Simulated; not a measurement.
# Zone-centre vibrations of NaCl

NaCl in the cubic space group Fm3̄m; a = 5.602 Å. Zone-centre modes computed with PBEsol from displaced atoms in supercells that cover a 6 × 6 × 6 mesh of wavevectors (a plane-wave cutoff of 420 eV and 6 × 6 × 6 k-points for the unit cell), at the computed lattice constants. Each line is drawn with a width of 6 cm⁻¹, chosen for the plot; the lines are those of transverse modes, and the longitudinal ones of polar modes lie higher.

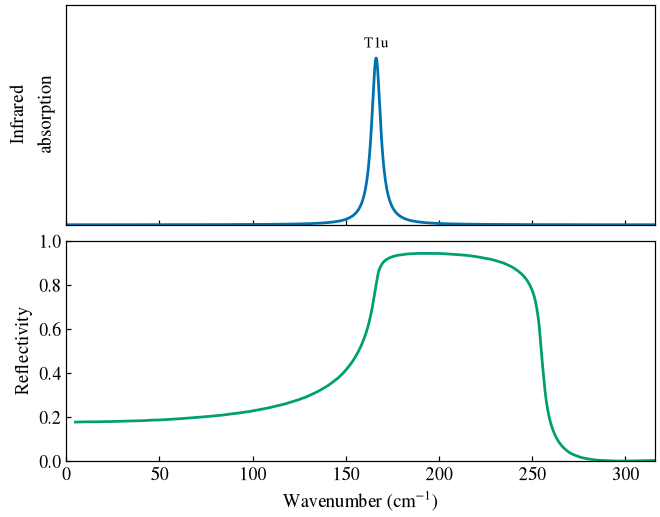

With two atoms in the primitive cell there are 3 optical modes. The two transverse ones lie at 166.3 cm⁻¹; the longitudinal one is lifted by its electric field. More than 80 % of the light is reflected from about 165 to 250 cm⁻¹: the reststrahlen band. The reflectivity treats each mode as an oscillator whose damping is assumed to be 2 % of its frequency.

Cost of the run (finite-displacement phonons and thermal conductivity, PBEsol, NaCl, 2 atoms in the unit cell, k-mesh 6×6×6, cutoff 420 eV, q-mesh 6×6×6, third-order supercell 3×3×3, dense mesh 19×19×19): 14 min of wall time on 8 threads of Arm Neoverse V2, shared host.
